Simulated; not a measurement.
# EuAl2S4 (Cccm): the host for defect calculations, part 2 of 4

Aim: the runs on the perfect crystal EuAl2S4 (Cccm) that a defect calculation needs first.

Plane-wave PAW DFPT, PBEsol+U; dielectric tensors, Born charges and zone-centre modes of the host; PAW set soft_1 (the session's first sound run).

So far: The starting structure; Dielectric tensors of the host.

**3. Defect free supercell relaxed in its symmetry**

This step: plane-wave PAW DFT, PBEsol+U; relaxation of the defect-free supercell in its symmetry; PAW set soft_1.

System of this step: EuAl2S4 (Cccm). The cell holds 56 atoms: 8 Eu, 16 Al and 32 S. Its edges and angles: a = 14.560 Å, b = 11.898 Å, c = 11.856 Å, α = 75.6°, β = 52.3°, γ = 52.1°.

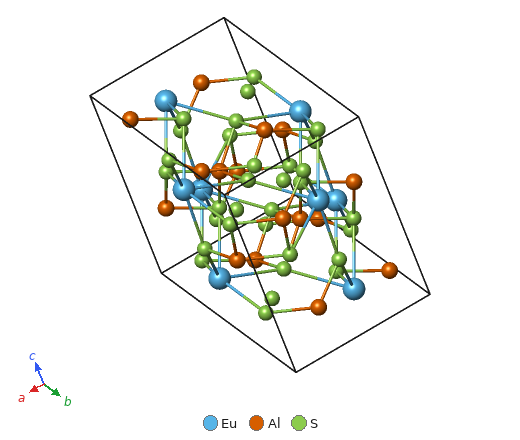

The cell of this step (europium blue, aluminium orange, sulfur green). Bonds to atoms that aren't drawn are left out.

The input, pristine.symmetric/input.yaml:

```yaml
crystal:
  lattice:
    - [0.0, 10.2707721416, 10.3194351751]
    - [5.9215512578, 0.0, 10.3194351751]
    - [5.9215512578, 10.2707721416, 0.0]
  atoms:
    - { symbol: Eu, position: [0.375, 0.875, 0.125], spin: 7.0 }
    - { symbol: Eu, position: [0.375, 0.875, 0.625], spin: 7.0 }
    - { symbol: Eu, position: [0.875, 0.375, 0.125], spin: 7.0 }
    - { symbol: Eu, position: [0.875, 0.375, 0.625], spin: 7.0 }
    - { symbol: Eu, position: [0.125, 0.625, 0.375], spin: -7.0 }
    - { symbol: Eu, position: [0.125, 0.625, 0.875], spin: -7.0 }
    - { symbol: Eu, position: [0.625, 0.125, 0.375], spin: -7.0 }
    - { symbol: Eu, position: [0.625, 0.125, 0.875], spin: -7.0 }
    - { symbol: Al, position: [0.1184905565, 0.8815094433, 0.1197392347] }
    - { symbol: Al, position: [0.1184905565, 0.8815094433, 0.6197392347] }
    - { symbol: Al, position: [0.6184905565, 0.3815094433, 0.1197392347] }
    - { symbol: Al, position: [0.6184905565, 0.3815094433, 0.6197392347] }
    - { symbol: Al, position: [0.3815094433, 0.6184905565, 0.3802607655] }
    - { symbol: Al, position: [0.3815094433, 0.6184905565, 0.8802607655] }
    - { symbol: Al, position: [0.8815094433, 0.1184905565, 0.3802607655] }
    - { symbol: Al, position: [0.8815094433, 0.1184905565, 0.8802607655] }
    - { symbol: Al, position: [0.3697392347, 0.1302607655, 0.3684905565] }
    - { symbol: Al, position: [0.3697392347, 0.1302607655, 0.8684905565] }
    - { symbol: Al, position: [0.8697392347, 0.6302607655, 0.3684905565] }
    - { symbol: Al, position: [0.8697392347, 0.6302607655, 0.8684905565] }
    - { symbol: Al, position: [0.1302607655, 0.3697392347, 0.1315094433] }
    - { symbol: Al, position: [0.1302607655, 0.3697392347, 0.6315094433] }
    - { symbol: Al, position: [0.6302607655, 0.8697392347, 0.1315094433] }
    - { symbol: Al, position: [0.6302607655, 0.8697392347, 0.6315094433] }
    - { symbol: S, position: [0.3242718811, 0.6757281198, 0.0918856406] }
    - { symbol: S, position: [0.3242718811, 0.6757281198, 0.5918856406] }
    - { symbol: S, position: [0.8242718811, 0.1757281198, 0.0918856406] }
    - { symbol: S, position: [0.8242718811, 0.1757281198, 0.5918856406] }
    - { symbol: S, position: [0.1757281198, 0.8242718811, 0.4081143586] }
    - { symbol: S, position: [0.1757281198, 0.8242718811, 0.9081143586] }
    - { symbol: S, position: [0.6757281198, 0.3242718811, 0.4081143586] }
    - { symbol: S, position: [0.6757281198, 0.3242718811, 0.9081143586] }
    - { symbol: S, position: [0.3418856406, 0.1581143586, 0.0742718811] }
    - { symbol: S, position: [0.3418856406, 0.1581143586, 0.5742718811] }
    - { symbol: S, position: [0.8418856406, 0.6581143586, 0.0742718811] }
    - { symbol: S, position: [0.8418856406, 0.6581143586, 0.5742718811] }
    - { symbol: S, position: [0.1581143586, 0.3418856406, 0.4257281198] }
    - { symbol: S, position: [0.1581143586, 0.3418856406, 0.9257281198] }
    - { symbol: S, position: [0.6581143586, 0.8418856406, 0.4257281198] }
    - { symbol: S, position: [0.6581143586, 0.8418856406, 0.9257281198] }
    - { symbol: S, position: [0.4166894335, 0.9166894335, 0.3333105665] }
    - { symbol: S, position: [0.4166894335, 0.9166894335, 0.8333105665] }
    - { symbol: S, position: [0.9166894335, 0.4166894335, 0.3333105665] }
    - { symbol: S, position: [0.9166894335, 0.4166894335, 0.8333105665] }
    - { symbol: S, position: [0.0833105665, 0.0833105665, 0.1666894335] }
    - { symbol: S, position: [0.0833105665, 0.0833105665, 0.6666894335] }
    - { symbol: S, position: [0.5833105665, 0.5833105665, 0.1666894335] }
    - { symbol: S, position: [0.5833105665, 0.5833105665, 0.6666894335] }
    - { symbol: S, position: [0.083310566, 0.583310566, 0.166689434] }
    - { symbol: S, position: [0.083310566, 0.583310566, 0.666689434] }
    - { symbol: S, position: [0.583310566, 0.083310566, 0.166689434] }
    - { symbol: S, position: [0.583310566, 0.083310566, 0.666689434] }
    - { symbol: S, position: [0.416689434, 0.416689434, 0.333310566] }
    - { symbol: S, position: [0.416689434, 0.416689434, 0.833310566] }
    - { symbol: S, position: [0.916689434, 0.916689434, 0.333310566] }
    - { symbol: S, position: [0.916689434, 0.916689434, 0.833310566] }
magnetization:
  spin_polarized: true
  initial_magnetization: 0
  spin_locking: { lock_magnetization: hard }
basis:
  ecutwfc: 420
  xc_grid: 2
hamiltonian:
  xc: pbesol
  hubbard:
    sites: [{ species: Eu, l: f, u_eff: 6.0 }]
    projectors: ortho-atomic
  pseudopotentials: { kind: paw, paw: { folder: soft_1 }, xc_functional: pbe }
kpoints:
  mp_grid: { grid: [1, 1, 1] }
scf:
  occupations: { method: fermi_dirac, width: 0.01 }
  max_iter: 100
  lower_state_search: "off"
output:
  forces: true
relax:
  f_tol: 0.015
  max_steps: 60
  escape_saddle: false
checkpoint:
  write: "../pristine.symmetric.run"
  compress: false
  write_wavefunctions: false
  write_every: 100000
```

Command:

```
$ dft run input.yaml --threads 4 --pin off --max-ram 9420MiB --backend cpu --events-out ev --progress --plain --runs-dir out
```

Numbers of over 12 decimals in the logs are rounded to 6 here.

Output:

```text
[...]
Crystal: 56 atoms, lattice volume = 1255.233 Å³
Basis set: ecut = 420 eV, 24579 PW (Γ), exchange–correlation on 200×160×160 points (8 copies of the dense FFT grid, shifted against one another)
Bands: 244, of which v1, the nominal top of the filled ones, is band 188 counted from 1 (187 counted from 0)
Symmetry: 16 space group operations
[...]
k-points: 1
[...]
Starting moments: Σ|m| = 56 μB on 8 of 56 sites
[...]
SCF iter   1: F=—  HF=-106096.985756 eV  |F-HF|=—  |Δ(HF+E_count)|=         —  Δρ=1.29e-1 (↑1.29e-1 ↓1.29e-1)  dr2=3.50e1  dr2_m=1.84e2  M=0.000 μB ∫|m|=58.229 μB  β_m=0.30  ethr=3.10e-3  ⟨swp⟩=11.0  Hψ=2644  notcnv=0  defer=64
[...]
SCF iter   9: F=-106107.164923 eV  HF=-106107.164920 eV  |F-HF|=2.56e-6  |Δ(HF+E_count)|=   3.33e-5  Δρ=7.43e-6 (↑5.06e-6 ↓7.43e-6)  dr2=1.71e-6  dr2_m=1.04e-7  M=0.000 μB ∫|m|=56.980 μB  ethr=1.50e-9  ⟨swp⟩=5.0  Hψ=1742  notcnv=0
SCF 1 converged in 9 iterations: F = -106107.164923 eV  dr2 = 1.71e-6
[...]
relax step   1: F+E_penalty+E_count = -106107.16492292 eV  Δ(F+E_penalty+E_count) = +0.000e0 eV  max|allowed force component| = 1.506e-2 eV/Å  Δτ_max = 0.0000 Å  (9 SCF iters, dr2 threshold 5.63e-6 eV, accepted)
[...]
SCF iter   6: F=-106107.165268 eV  HF=-106107.165268 eV  |F-HF|=1.40e-9  |Δ(HF+E_count)|=   3.96e-9  Δρ=4.12e-7 (↑4.10e-7 ↓4.12e-7)  dr2=1.83e-8  dr2_m=2.34e-11  M=0.000 μB ∫|m|=56.980 μB  ethr=2.66e-11  ⟨swp⟩=4.0  Hψ=1397  notcnv=0
SCF 2 converged in 6 iterations: F = -106107.165268 eV  dr2 = 1.83e-8
relax step   2: F+E_penalty+E_count = -106107.16526826 eV  Δ(F+E_penalty+E_count) = -3.453e-4 eV  max|allowed force component| = 9.001e-3 eV/Å  Δτ_max = 0.0015 Å  (6 SCF iters, accepted)
NSCF: frozen V_eff on 1 k-points
the band table was solved once a step of the walk had ended and its energy, with any forces and stress, was formed, with the checks that follow a solve (2180 applications of the Hamiltonian). They found nothing against the state; [...]
SCF converged after 6 iterations
[...]
Magnetization: 0.0000 μB (188.0000 up, 188.0000 down)
Absolute magnetization: 56.9798 μB (∫|ρ↑−ρ↓|, with the PAW one-centre terms)
[...]
Per-site moments (μB) at R_I (Å): [(6.895857, 1.257486), (6.895857, 1.257486), (6.895857, 1.257486), [... 53 left out ...]
Free energy (F): -106107.165268 eV
[...]
Internal energy: -106107.165268 eV  (E = F + TS)
E sigma→0 (E₀):  -106107.165268 eV
Fermi energy:    7.189589 (↑ 7.189590, ↓ 7.189588) eV
[...]
--- Forces (eV/Å), atoms counted from 1 ---
  atom   1  Eu    -0.00000000    -0.00000000     0.00000000
  atom   2  Eu    -0.00000000    -0.00000000    -0.00000000
  atom   3  Eu    -0.00000000     0.00000000     0.00000000
  atom   4  Eu    -0.00000000     0.00000000     0.00000000
  atom   5  Eu     0.00000000    -0.00000000     0.00000000
  atom   6  Eu    -0.00000000    -0.00000000     0.00000000
  atom   7  Eu    -0.00000000    -0.00000000     0.00000000
  atom   8  Eu    -0.00000000    -0.00000000     0.00000000
  atom   9  Al     0.00134901     0.00900104     0.00000872
  atom  10  Al     0.00134901     0.00900104     0.00000872
  atom  11  Al     0.00134901     0.00900104     0.00000872
  atom  12  Al     0.00134901     0.00900104     0.00000872
  atom  13  Al    -0.00134901    -0.00900104     0.00000872
  atom  14  Al    -0.00134901    -0.00900104     0.00000872
  atom  15  Al    -0.00134901    -0.00900104     0.00000872
  atom  16  Al    -0.00134901    -0.00900104     0.00000872
  atom  17  Al    -0.00134901     0.00900104    -0.00000872
  atom  18  Al    -0.00134901     0.00900104    -0.00000872
  atom  19  Al    -0.00134901     0.00900104    -0.00000872
  atom  20  Al    -0.00134901     0.00900104    -0.00000872
  atom  21  Al     0.00134901    -0.00900104    -0.00000872
  atom  22  Al     0.00134901    -0.00900104    -0.00000872
  atom  23  Al     0.00134901    -0.00900104    -0.00000872
  atom  24  Al     0.00134901    -0.00900104    -0.00000872
  atom  25  S      0.00346260    -0.00558106    -0.00001129
  atom  26  S      0.00346260    -0.00558106    -0.00001129
  atom  27  S      0.00346260    -0.00558106    -0.00001129
  atom  28  S      0.00346260    -0.00558106    -0.00001129
  atom  29  S     -0.00346260     0.00558106    -0.00001129
  atom  30  S     -0.00346260     0.00558106    -0.00001129
  atom  31  S     -0.00346260     0.00558106    -0.00001129
  atom  32  S     -0.00346260     0.00558106    -0.00001129
  atom  33  S     -0.00346260    -0.00558106     0.00001129
  atom  34  S     -0.00346260    -0.00558106     0.00001129
  atom  35  S     -0.00346260    -0.00558106     0.00001129
  atom  36  S     -0.00346260    -0.00558106     0.00001129
  atom  37  S      0.00346260     0.00558106     0.00001129
  atom  38  S      0.00346260     0.00558106     0.00001129
  atom  39  S      0.00346260     0.00558106     0.00001129
  atom  40  S      0.00346260     0.00558106     0.00001129
[...]
atom  45  S     -0.00000000     0.00000000     0.00079372
  atom  46  S     -0.00000000     0.00000000     0.00079372
  atom  47  S     -0.00000000     0.00000000     0.00079372
  atom  48  S     -0.00000000     0.00000000     0.00079372
  atom  49  S     -0.00000000     0.00000000     0.00081224
  atom  50  S     -0.00000000     0.00000000     0.00081224
  atom  51  S     -0.00000000     0.00000000     0.00081224
  atom  52  S     -0.00000000     0.00000000     0.00081224
  atom  53  S     -0.00000000     0.00000000    -0.00081224
  atom  54  S     -0.00000000     0.00000000    -0.00081224
  atom  55  S     -0.00000000     0.00000000    -0.00081224
  atom  56  S     -0.00000000     0.00000000    -0.00081224
  max |Σ_I F_I| component: 1.73e-18 eV/Å
--- Band table (eV) ---
[...]
Occupation matrices written to <dir>
--- Relaxed structure (2 steps of the walk, 2 accepted, 0 SCFs on fresh bases) ---
  F+E_penalty+E_count = -106107.16526826 eV   max|allowed force component| = 9.001e-3 eV/Å
  atoms:
    - { symbol: Eu, position: [0.375000, 0.875000, 0.125000] }
    - { symbol: Eu, position: [0.375, 0.875, 0.625] }
    - { symbol: Eu, position: [0.875000, 0.375, 0.125] }
    - { symbol: Eu, position: [0.875000, 0.375, 0.625000] }
    - { symbol: Eu, position: [0.125000, 0.625, 0.375] }
    - { symbol: Eu, position: [0.125, 0.625, 0.875] }
    - { symbol: Eu, position: [0.625000, 0.125000, 0.375000] }
    - { symbol: Eu, position: [0.625, 0.125000, 0.875000] }
    - { symbol: Al, position: [0.118623, 0.881377, 0.119732] }
    - { symbol: Al, position: [0.118623, 0.881377, 0.619732] }
    - { symbol: Al, position: [0.618623, 0.381377, 0.119732] }
    - { symbol: Al, position: [0.618623, 0.381377, 0.619732] }
    - { symbol: Al, position: [0.381377, 0.618623, 0.380268] }
    - { symbol: Al, position: [0.381377, 0.618623, 0.880268] }
    - { symbol: Al, position: [0.881377, 0.118623, 0.380268] }
    - { symbol: Al, position: [0.881377, 0.118623, 0.880268] }
    - { symbol: Al, position: [0.369732, 0.130268, 0.368623] }
    - { symbol: Al, position: [0.369732, 0.130268, 0.868623] }
    - { symbol: Al, position: [0.869732, 0.630268, 0.368623] }
    - { symbol: Al, position: [0.869732, 0.630268, 0.868623] }
    - { symbol: Al, position: [0.130268, 0.369732, 0.131377] }
    - { symbol: Al, position: [0.130268, 0.369732, 0.631377] }
    - { symbol: Al, position: [0.630268, 0.869732, 0.131377] }
    - { symbol: Al, position: [0.630268, 0.869732, 0.631377] }
    - { symbol: S, position: [0.324364, 0.675636, 0.091816] }
    - { symbol: S, position: [0.324364, 0.675636, 0.591816] }
    - { symbol: S, position: [0.824364, 0.175636, 0.091816] }
    - { symbol: S, position: [0.824364, 0.175636, 0.591816] }
    - { symbol: S, position: [0.175636, 0.824364, 0.408184] }
    - { symbol: S, position: [0.175636, 0.824364, 0.908184] }
    - { symbol: S, position: [0.675636, 0.324364, 0.408184] }
    - { symbol: S, position: [0.675636, 0.324364, 0.908184] }
    - { symbol: S, position: [0.341816, 0.158184, 0.074364] }
    - { symbol: S, position: [0.341816, 0.158184, 0.574364] }
    - { symbol: S, position: [0.841816, 0.658184, 0.074364] }
    - { symbol: S, position: [0.841816, 0.658184, 0.574364] }
    - { symbol: S, position: [0.158184, 0.341816, 0.425636] }
    - { symbol: S, position: [0.158184, 0.341816, 0.925636] }
    - { symbol: S, position: [0.658184, 0.841816, 0.425636] }
    - { symbol: S, position: [0.658184, 0.841816, 0.925636] }
    - { symbol: S, position: [0.416754, 0.916754, 0.333246] }
    - { symbol: S, position: [0.416754, 0.916754, 0.833246] }
    - { symbol: S, position: [0.916754, 0.416754, 0.333246] }
    - { symbol: S, position: [0.916754, 0.416754, 0.833246] }
    - { symbol: S, position: [0.083246, 0.083246, 0.166754] }
    - { symbol: S, position: [0.083246, 0.083246, 0.666754] }
    - { symbol: S, position: [0.583246, 0.583246, 0.166754] }
    - { symbol: S, position: [0.583246, 0.583246, 0.666754] }
    - { symbol: S, position: [0.083246, 0.583246, 0.166754] }
    - { symbol: S, position: [0.083246, 0.583246, 0.666754] }
    - { symbol: S, position: [0.583246, 0.083246, 0.166754] }
    - { symbol: S, position: [0.583246, 0.083246, 0.666754] }
    - { symbol: S, position: [0.416754, 0.416754, 0.333246] }
    - { symbol: S, position: [0.416754, 0.416754, 0.833246] }
    - { symbol: S, position: [0.916754, 0.916754, 0.333246] }
    - { symbol: S, position: [0.916754, 0.916754, 0.833246] }
```

Wall time 42 s (4 threads of Arm Neoverse V1, shared host); peak memory 2.2 GiB.

Hardly anything moved in the relaxation; the energy changed by under 0.2 meV an atom.

This step gave:

```
integral of the absolute spin density : 56.98 μB
spin contamination                    : 28.07
```

Site moment by element, in μB:

| element | atoms | mean | spread (r.m.s.) | least | largest |
| --- | --- | --- | --- | --- | --- |
| Eu | 8 | 0.00 | 6.90 | -6.90 | 6.90 |
| Al | 16 | 0.00 | 0.00 | 0.00 | 0.00 |
| S | 32 | 0.00 | 0.01 | -0.01 | 0.01 |

The atoms farthest from the mean of their element:

| atom | x, y, z (Å) | site moment (μB) |
| --- | --- | --- |
| Eu1 | 5.92, 5.14, 12.90 | 6.90 |
| Eu3 | 2.96, 10.27, 12.90 | 6.90 |
| Eu4 | 5.92, 15.41, 12.90 | 6.90 |
| Eu5 | 5.92, 5.14, 7.74 | -6.90 |
| Eu6 | 8.88, 10.27, 7.74 | -6.90 |
| Eu2 | 8.88, 10.27, 12.90 | 6.90 |
| Eu8 | 5.92, 15.41, 7.74 | -6.90 |
| Eu7 | 2.96, 10.27, 7.74 | -6.90 |

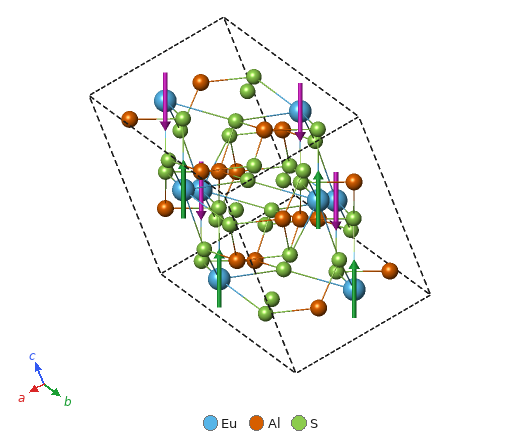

Site moment as arrows, the longest 6.90 μB. Up and down stand for the sign. Arrows give size and sign along the axis of quantisation, drawn up and down the page. The two directions have two colours. Bonds to atoms that aren't drawn are left out.

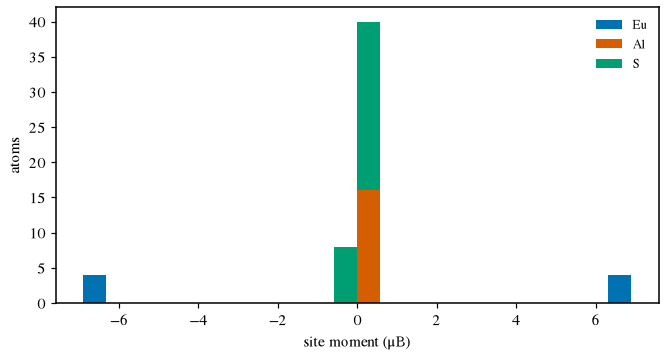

Site moment as a stacked histogram.

(Continued in part 3 of 4.)

[Logs are printed without paths, hosts, clocks, repeated set-up lines and the standing remarks that a program may print on its own settings, such as how far it seeks lower states.]

[Hosts, paths, dates, database ids (printed as entryN), source tags and the programs' standing remarks are cut or masked in the printed files.]

[Runs of the host that timed out are not shown.]

[For some hosts the program warned that the k-mesh of the response run may be too coarse for force constants and the static dielectric constant; such warnings are not always shown.]
